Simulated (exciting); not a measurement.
# S K-edge absorption of K2S, all-electron BSE, part 2 of 3

Aim: the S K absorption edge of K2S with the electron–hole interaction treated explicitly, and what each term of the kernel does.

exciting sodium; X-ray absorption, core-level Bethe-Salpeter equation, exchange and statically screened direct term, Tamm-Dancoff, all-electron LAPW+lo PBEsol.

So far. Step 3 (A richer basis for the empty states): Against the first ground state the total energy moves by -3 meV an atom and the gap by 0.00 eV.

### 4. Screening, kernels and BSE for S atom 3

The absorber has 8 K at 3.20 Å (cubic, site symmetry m-3m).

input.xml

```
<input>
  <title>K2S</title>
  <structure speciespath="." autormt="false" epslat="1.0e-5">
    <crystal>
      <basevect>0.0000000000 6.9834828923 6.9834828923</basevect>
      <basevect>6.9834828923 0.0000000000 6.9834828923</basevect>
      <basevect>6.9834828923 6.9834828923 0.0000000000</basevect>
    </crystal>
    <species speciesfile="K.xml" rmt="2.464">
      <atom coord="0.7500000000 0.7500000000 0.7500000000"/>
      <atom coord="0.2500000000 0.2500000000 0.2500000000"/>
    </species>
    <species speciesfile="S.xml" rmt="2.300">
      <atom coord="0.0000000000 0.0000000000 0.0000000000"/>
    </species>
  </structure>
  <groundstate do="skip" xctype="GGA_PBE_SOL" ngridk="3 3 3" rgkmax="7" gmaxvr="14" nempty="8" swidth="0.001" maxscl="100" epsengy="1e-5"/>
  <xs xstype="BSE" ngridk="3 3 3" ngridq="3 3 3" vkloff="0.097 0.273 0.493" rgkmax="7" nempty="49" gqmax="3" lmaxapwwf="5" lmaxemat="2" broad="0.01654" tevout="true">
    <energywindow intv="87.566 89.183" points="439"/>
    <screening screentype="full" nempty="75"/>
    <BSE xas="true" xasspecies="2" xasatom="1" xasedge="K" bsetype="singlet" nstlxas="1 45"/>
    <qpointset>
      <qpoint>0 0 0</qpoint>
    </qpointset>
    <plan>
      <doonly task="xsgeneigvec"/>
      <doonly task="writepmatxs"/>
      <doonly task="scrgeneigvec"/>
      <doonly task="scrwritepmat"/>
      <doonly task="screen"/>
      <doonly task="scrcoulint"/>
      <doonly task="exccoulint"/>
    </plan>
  </xs>
</input>
```

input.xml for the last start (plan only)

```
  <plan>
    <doonly task="bse"/>
  </plan>
```

Launch:

```sh
> OMP_NUM_THREADS=1 mpirun -n 4 exciting
> OMP_NUM_THREADS=4 exciting
```

Numbers of over 12 decimals in the logs are rounded to 6 here.

The program printed:

```text
| EXCITING SODIUM started for task xsgeneigvec ( 301)                          =
One-shot GS runs for BSE calculations
One-shot GS runs for k+qmt/2 grids
Info(xsgeneigvec): Generating eigenvectors for Q-point      1
Info(xsgeneigvec): Generation of eigenvectors finished
| EXCITING SODIUM started for task writepmatxs ( 320)                          =
Info(writepmatxs): Momentum matrix elements finished
| EXCITING SODIUM started for task scrgeneigvec ( 401)                         =
One-shot GS runs for BSE calculations
One-shot GS runs for k+qmt/2 grids
Info(xsgeneigvec): Generating eigenvectors for Q-point      1
Using screening GS parameters.
Info(xsgeneigvec): Generation of eigenvectors finished
| EXCITING SODIUM started for task scrwritepmat ( 420)                         =
Info(writepmatxs): Momentum matrix elements finished
Info(scrwritepmat): Momentum matrix elements for screening finished
| EXCITING SODIUM started for task screen ( 430)                               =
Info(screenlauncher): Calculating screening for unshifted q-grid.
Info(screenlauncher): Number of q points:       4
Info(screenlauncher): lowest (partially)  unoccupied state:     13
Info(screenlauncher): highest (partially) occupied state  :     12
Info(screenlauncher): number of occupied states considered:   12
Info(screenlauncher): number of unoccupied states considered:   76
Info(screenlauncher): Starting loop over q-points
Info(screenlauncher): Screening for unshifted q-grid finished
Info(screenlauncher): Screening finished
| EXCITING SODIUM started for task scrcoulint ( 440)                           =
Info(scrcoulintlauncher): Setting up screened Coulomb interaction matrix W.
Info(scrcoulintlauncher): Using momentum transfer vectors from list :   1 to  1
Info(scrcoulintlauncher): Calculating screened Coulomb interaction matrix W
Info(scrcoulintlauncher): Momentum transfer list index: iqmt=  1
Info(scrcoulintlauncher): Momentum transfer: vqmtl=   0.000   0.000   0.000
Info(scrcoulintlauncher): Calculating RR block of W
Info(scrcoulint): Inspecting occupations...
Info(setranges_modxs): Number of non-reduced k-points:       27
Info(setranges_modxs): Number of states considered:       62
Info(setranges_modxs): Number of (partially) occupied states:       10
Info(setranges_modxs): Highest (partially) occupied states:       12
Info(setranges_modxs): Number of (partially) unoccupied states:       50
Info(setranges_modxs): Lowest (partially) unoccupied states:       13
Info(scrcoulint): Selecting transitions...
Info(select_transitions): Inspecting transitions in the  band interval:
  lowest occupied state:   1
  highest occupied state:   2
  lowest unoccupied state:  13
  highest unoccupied state:  57
  Opening gap with a scissor of:      0.000/H      0.000/eV
Info(select_transitions): Number of participating transitions:    2430
Info(scrcoulint): Size of file SCCLI will be about     0.045624 GB
Info(scrcoulint): Using q-grid
Info(scrcoulint): Number of reduced q-points:      4
Info(scrcoulint): Number of non-reduced q-points:     27
Info(scrcoulint): Calculating W(G1,G2,qr) fourier coefficients
Info(scrcoulint): Calculating W matrix elements
Info(scrcoulintlauncher): Screened coulomb interaction finished for iqmt=   1
| EXCITING SODIUM started for task exccoulint ( 441)                           =
Info(exccoulintlauncher): Setting up exchange interaction matrix V.
Info(exccoulintlauncher): Using momentum transfer vectors from list :   1 to  1
Info(exccoulintlauncher):Calculating exchange interaction matrix V
Info(exccoulintlauncher): Momentum transfer list index: iqmt=  1
Info(exccoulintlauncher): Momentum transfer: vqmtl=   0.000   0.000   0.000
Info(exccoulintlauncher): Calculating RR block of V
Info(exccoulint): Inspecting occupations...
Info(setranges_modxs): Number of non-reduced k-points:       27
Info(setranges_modxs): Number of states considered:       62
Info(setranges_modxs): Number of (partially) occupied states:       10
Info(setranges_modxs): Highest (partially) occupied states:       12
Info(setranges_modxs): Number of (partially) unoccupied states:       50
Info(setranges_modxs): Lowest (partially) unoccupied states:       13
Info(exccoulint): Selecting transitions...
Info(select_transitions): Inspecting transitions in the  band interval:
  lowest occupied state:   1
  highest occupied state:   2
  lowest unoccupied state:  13
  highest unoccupied state:  57
  Opening gap with a scissor of:      0.000/H      0.000/eV
Info(select_transitions): Number of participating transitions:    2430
Info(exccoulint): Size of file EXCLI will be about     0.045624 GB
Info(exccoulint): Generating plane wave matrix elements for momentum transfer iqmt=   1
  Timing (in seconds)	   :     418.186
Info(exccoulint): Generating V matrix elements
Info(exccoulint): Zeroing Coulomb potential at G+qmt index:  1
Info(exccoulintlauncher): Exchange interaction finished for iqmt=   1
| EXCITING SODIUM started for task bse ( 445)                                  =
Info(bselauncher): Init time:    0.399604
Info(bselauncher): Setting up and diagonalizing BSE Hamiltonian.
Info(bselauncher): Using momentum transfer vectors from list :   1 to  1
Info(bselauncher): Distributing qmt-points over   1 processes.
Info(bselauncher): BSE type: singlet
Info(bselauncher): Momentum transfer list index: iqmt=  1
Info(bselauncher): Momentum transfer: vqmtl=   0.000   0.000   0.000
Info(bse): Inspecting occupations...
Info(setranges_modxs): Number of non-reduced k-points:       27
Info(setranges_modxs): Number of states considered:       62
Info(setranges_modxs): Number of (partially) occupied states:       10
Info(setranges_modxs): Highest (partially) occupied states:       12
Info(setranges_modxs): Number of (partially) unoccupied states:       50
Info(setranges_modxs): Lowest (partially) unoccupied states:       13
Info(select_transitions): Inspecting transitions in the  band interval:
  lowest occupied state:   1
  highest occupied state:   2
  lowest unoccupied state:  13
  highest unoccupied state:  57
  Opening gap with a scissor of:      0.000/H      0.000/eV
Info(select_transitions): Number of participating transitions:    2430
Info(bse): Selecting transitions...
Info(bse):bsegap (eV):  2395.218377
Info(bse): Assembling BSE matrix
  RR/RA blocks of global BSE-Hamiltonian:
  Size of the Hamiltonian:    2430
  Number of k-points:      27
  Distributing matrix to   1 processes
  Local matrix shape   2430 x  2430
Info(bse): max local RAM needed for BSE matrices ~     0.087990 GB
Info(setup_bse_block): Setting up RR part of hamiltonian
Info(setup_bse_block): Singlet spin state
Info(bse): Diagonalizing RR Hamiltonian (TDA)
Info(bse): Invoking Lapack routine ZHEEVR
      2430 eigen solutions found in the interval:
         i1=       1 i2=    2430
Info(bse): Writing excition energies and oscillator strengths to text file.
Info(makespectrum_dist): Making spectrum using formula for coupling with time reversed AR basis.
Info(makespectrum_dist): Using formalism for vanishing momentum transfer.
Info(writederived): Writing quantities derived from the macroscopic dielectric function.
Info(bselauncher): Spectrum finished for iqmt=  1
Info(bselauncher): All done for BSE type singlet
```

Elapsed: 10 min, on 4 MPI ranks of Arm Neoverse V2, shared host.

Wall time by task: xsgeneigvec 3.4 s, writepmatxs 3.7 s, scrgeneigvec 2.9 s, scrwritepmat 2.1 s, screen 26 s, scrcoulint 2.3 min, exccoulint 7 min, bse 7.9 s.

The S K spectrum of S atom 3 (energy from the Kohn–Sham onset, core level to the lowest empty state found on the meshes used, 2394.78 eV; the ground-state mesh sets it, and the shifted mesh has its lowest transition 0.44 eV above it; Im ε scaled to the maximum of the singlet run; cut below the end of the band set):

| E (eV) | Im ε |
| --- | --- |
| -4.0 | 0.03 |
| -3.0 | 0.04 |
| -2.0 | 0.07 |
| -1.0 | 0.20 |
| 0.0 | 0.95 |
| 1.0 | 0.55 |
| 2.0 | 0.94 |
| 3.0 | 0.65 |
| 4.0 | 0.73 |
| 5.0 | 0.89 |
| 6.0 | 0.62 |
| 7.0 | 0.29 |
| 8.0 | 0.28 |
| 9.0 | 0.28 |
| 10.0 | 0.26 |
| 11.0 | 0.31 |
| 12.0 | 0.22 |
| 13.0 | 0.22 |
| 14.0 | 0.24 |
| 15.0 | 0.27 |
| 16.0 | 0.39 |
| 17.0 | 0.37 |
| 18.0 | 0.42 |
| 19.0 | 0.25 |
| 20.0 | 0.21 |
| 21.0 | 0.23 |
| 22.0 | 0.25 |

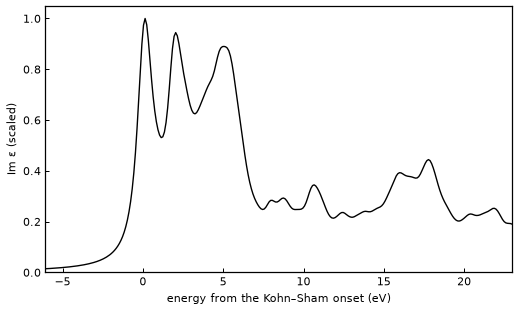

The S K edge of S atom 3.

Maxima (height): 0.1 eV (1.00), 2.0 eV (0.94), 5.0 eV (0.89), 8.8 eV (0.29), 10.7 eV (0.34), 16.0 eV (0.39) and 17.8 eV (0.44); 2 lower ones aren't listed.

The Hamiltonian has 2430 rows. The lowest groups of eigenvalues and the brightest ones, on the scale above (the program counts from the shifted mesh's onset, 0.44 eV higher). Core spinors bring spin-forbidden partners, so dark means forbidden by spin or by symmetry, and the shifted mesh splits states that symmetry would keep together:

| energy (eV) | states within 10 meV | relative strength |
| --- | --- | --- |
| -0.706 | 2 | 0.025 |
| -0.174 | 2 | 0.47 |
| 0.015 | 2 | 0.028 |
| 0.037 | 2 | 0.091 |
| 0.049 | 2 | 0.74 |
| 0.125 | 2 | 1.00 |
| 0.307 | 2 | 0.47 |
| 1.858 | 2 | 0.33 |
| 1.903 | 4 | 0.97 |
| 2.164 | 4 | 0.32 |

### 5. Independent particles

input.xml: that of step 4 with these lines changed.

```diff
@@ -20,3 +20,3 @@
     <screening screentype="full" nempty="75"/>
-    <BSE xas="true" xasspecies="2" xasatom="1" xasedge="K" bsetype="singlet" nstlxas="1 45"/>
+    <BSE xas="true" xasspecies="2" xasatom="1" xasedge="K" bsetype="IP" nstlxas="1 45"/>
     <qpointset>
@@ -25,9 +25,3 @@
     <plan>
-      <doonly task="xsgeneigvec"/>
-      <doonly task="writepmatxs"/>
-      <doonly task="scrgeneigvec"/>
-      <doonly task="scrwritepmat"/>
-      <doonly task="screen"/>
-      <doonly task="scrcoulint"/>
-      <doonly task="exccoulint"/>
+      <doonly task="bse"/>
     </plan>
```

Launch:

```sh
> OMP_NUM_THREADS=4 exciting
```

The program printed:

```text
| EXCITING SODIUM started for task bse ( 445)                                  =
Info(bselauncher): Init time:    0.397731
Info(bselauncher): Setting up and diagonalizing BSE Hamiltonian.
Info(bselauncher): Using momentum transfer vectors from list :   1 to  1
Info(bselauncher): Distributing qmt-points over   1 processes.
Info(bselauncher): BSE type: IP
Info(bselauncher): Momentum transfer list index: iqmt=  1
Info(bselauncher): Momentum transfer: vqmtl=   0.000   0.000   0.000
Info(bse): Inspecting occupations...
Info(setranges_modxs): Number of non-reduced k-points:       27
[...]
highest unoccupied state:  57
  Opening gap with a scissor of:      0.000/H      0.000/eV
Info(select_transitions): Number of participating transitions:    2430
Info(bse): Selecting transitions...
Info(bse):bsegap (eV):  2395.218377
Info(bse): IP requested, nothing much to do
Info(bse): Writing excition energies and oscillator strengths to text file.
Info(makespectrum_dist): Making spectrum using formula for coupling with time reversed AR basis.
Info(makespectrum_dist): Using formalism for vanishing momentum transfer.
Info(writederived): Writing quantities derived from the macroscopic dielectric function.
Info(bselauncher): Spectrum finished for iqmt=  1
Info(bselauncher): All done for BSE type IP
```

It took 1.5 s on 4 threads.

Maxima (height): 3.6 eV (0.47), 7.6 eV (0.99), 9.7 eV (0.44), 12.0 eV (0.47) and 19.1 eV (0.59); 2 lower ones aren't listed. Against the singlet run the r.m.s. difference is 69 %. Moving the earlier curve by +3.1 eV leaves 40 %. The highest maximum lies at 7.6 eV (0.99), against 0.1 eV (1.00).

### 6. Exchange alone

input.xml: that of step 5 with these lines changed.

```diff
@@ -20,3 +20,3 @@
     <screening screentype="full" nempty="75"/>
-    <BSE xas="true" xasspecies="2" xasatom="1" xasedge="K" bsetype="IP" nstlxas="1 45"/>
+    <BSE xas="true" xasspecies="2" xasatom="1" xasedge="K" bsetype="RPA" nstlxas="1 45"/>
     <qpointset>
```

Launch:

```sh
> OMP_NUM_THREADS=4 exciting
```

The program printed:

```text
| EXCITING SODIUM started for task bse ( 445)                                  =
Info(bselauncher): Init time:    0.399231
Info(bselauncher): Setting up and diagonalizing BSE Hamiltonian.
Info(bselauncher): Using momentum transfer vectors from list :   1 to  1
Info(bselauncher): Distributing qmt-points over   1 processes.
Info(bselauncher): BSE type: RPA
Info(bselauncher): Momentum transfer list index: iqmt=  1
Info(bselauncher): Momentum transfer: vqmtl=   0.000   0.000   0.000
Info(bse): Inspecting occupations...
Info(setranges_modxs): Number of non-reduced k-points:       27
[...]
Info(setup_bse_block): Setting up RR part of hamiltonian
Info(setup_bse_block): Using RPA approximation
Info(bse): Diagonalizing RR Hamiltonian (TDA)
Info(bse): Invoking Lapack routine ZHEEVR
      2430 eigen solutions found in the interval:
         i1=       1 i2=    2430
Info(bse): Writing excition energies and oscillator strengths to text file.
Info(makespectrum_dist): Making spectrum using formula for coupling with time reversed AR basis.
Info(makespectrum_dist): Using formalism for vanishing momentum transfer.
Info(writederived): Writing quantities derived from the macroscopic dielectric function.
Info(bselauncher): Spectrum finished for iqmt=  1
Info(bselauncher): All done for BSE type RPA
```

Run time: 9 s. Hardware: 4 threads.

Maxima (height): 3.6 eV (0.47), 7.6 eV (0.99), 9.7 eV (0.44), 12.0 eV (0.47) and 19.1 eV (0.59); 2 lower ones aren't listed. The spectrum is that of the independent-particle run within 1 %.

### 7. Another input

In this try the input is made faulty on purpose, to show what that does.

input.xml: that of step 6 with these lines changed.

```diff
@@ -19,4 +19,4 @@
     <energywindow intv="87.566 89.183" points="439"/>
-    <screening screentype="full" nempty="75"/>
-    <BSE xas="true" xasspecies="2" xasatom="1" xasedge="K" bsetype="RPA" nstlxas="1 45"/>
+    <screening screentype="full" nempty="3"/>
+    <BSE xas="true" xasspecies="2" xasatom="1" xasedge="K" bsetype="singlet" nstlxas="1 45"/>
     <qpointset>
@@ -25,3 +25,6 @@
     <plan>
-      <doonly task="bse"/>
+      <doonly task="scrgeneigvec"/>
+      <doonly task="scrwritepmat"/>
+      <doonly task="screen"/>
+      <doonly task="scrcoulint"/>
     </plan>
```

input.xml for the last start (plan only)

```
  <plan>
    <doonly task="bse"/>
  </plan>
```

Launch:

```sh
> OMP_NUM_THREADS=1 mpirun -n 4 exciting
> OMP_NUM_THREADS=4 exciting
```

The program printed:

```text
| EXCITING SODIUM started for task scrgeneigvec ( 401)                         =
One-shot GS runs for BSE calculations
One-shot GS runs for k+qmt/2 grids
Info(xsgeneigvec): Generating eigenvectors for Q-point      1
Using screening GS parameters.
Info(xsgeneigvec): Generation of eigenvectors finished
| EXCITING SODIUM started for task scrwritepmat ( 420)                         =
Info(writepmatxs): Momentum matrix elements finished
Info(scrwritepmat): Momentum matrix elements for screening finished
| EXCITING SODIUM started for task screen ( 430)                               =
[...]
Info(setup_bse_block): Setting up RR part of hamiltonian
Info(setup_bse_block): Singlet spin state
Info(bse): Diagonalizing RR Hamiltonian (TDA)
Info(bse): Invoking Lapack routine ZHEEVR
      2430 eigen solutions found in the interval:
         i1=       1 i2=    2430
Info(bse): Writing excition energies and oscillator strengths to text file.
Info(makespectrum_dist): Making spectrum using formula for coupling with time reversed AR basis.
Info(makespectrum_dist): Using formalism for vanishing momentum transfer.
Info(writederived): Writing quantities derived from the macroscopic dielectric function.
Info(bselauncher): Spectrum finished for iqmt=  1
Info(bselauncher): All done for BSE type singlet
```

Elapsed: 2.7 min, on 4 MPI ranks.

Wall time by task: scrgeneigvec 3.8 s, scrwritepmat 2 s, screen 6.5 s, scrcoulint 2.3 min, bse 7.4 s.

The input has a fault: far too few empty states in the screening. The spectrum differs from the singlet run by 49 % r.m.s. The highest maximum lies at -0.5 eV (1.75), against 0.1 eV (1.00). The first bright state moves from -0.17 to -0.58 eV. Too few states underscreen, so the attraction is too strong.

| E (eV) | first run | this run |
| --- | --- | --- |
| -4.0 | 0.03 | 0.04 |
| -3.0 | 0.04 | 0.07 |
| -2.0 | 0.07 | 0.17 |
| -1.0 | 0.20 | 0.77 |
| 0.0 | 0.95 | 1.13 |
| 1.0 | 0.55 | 0.68 |
| 2.0 | 0.94 | 0.86 |
| 3.0 | 0.65 | 0.60 |
| 4.0 | 0.73 | 0.71 |
| 5.0 | 0.89 | 0.65 |
| 6.0 | 0.62 | 0.35 |
| 7.0 | 0.29 | 0.20 |
| 8.0 | 0.28 | 0.23 |
| 9.0 | 0.28 | 0.22 |
| 10.0 | 0.26 | 0.25 |
| 11.0 | 0.31 | 0.24 |
| 12.0 | 0.22 | 0.20 |
| 13.0 | 0.22 | 0.20 |
| 14.0 | 0.24 | 0.22 |
| 15.0 | 0.27 | 0.28 |
| 16.0 | 0.39 | 0.35 |
| 17.0 | 0.37 | 0.33 |
| 18.0 | 0.42 | 0.31 |
| 19.0 | 0.25 | 0.18 |
| 20.0 | 0.21 | 0.18 |
| 21.0 | 0.23 | 0.19 |
| 22.0 | 0.25 | 0.19 |

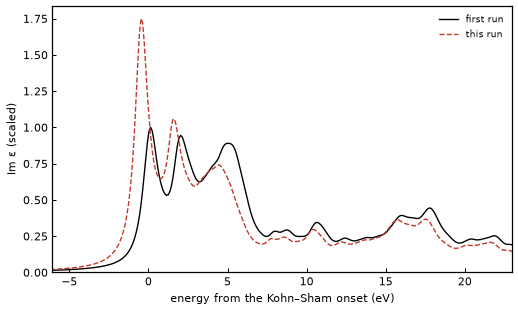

This run beside the first singlet run.

(Continued in part 3 of 3.)

[Banner, clock and machine lines of the logs are left out without a mark of their own.]

[Logs are printed without paths, hosts, clocks, repeated set-up lines and the standing remarks that a program may print on its own settings, such as how far it seeks lower states.]

[Hosts, paths, dates, database ids (printed as entryN), source tags and the programs' standing remarks are cut or masked in the printed files.]
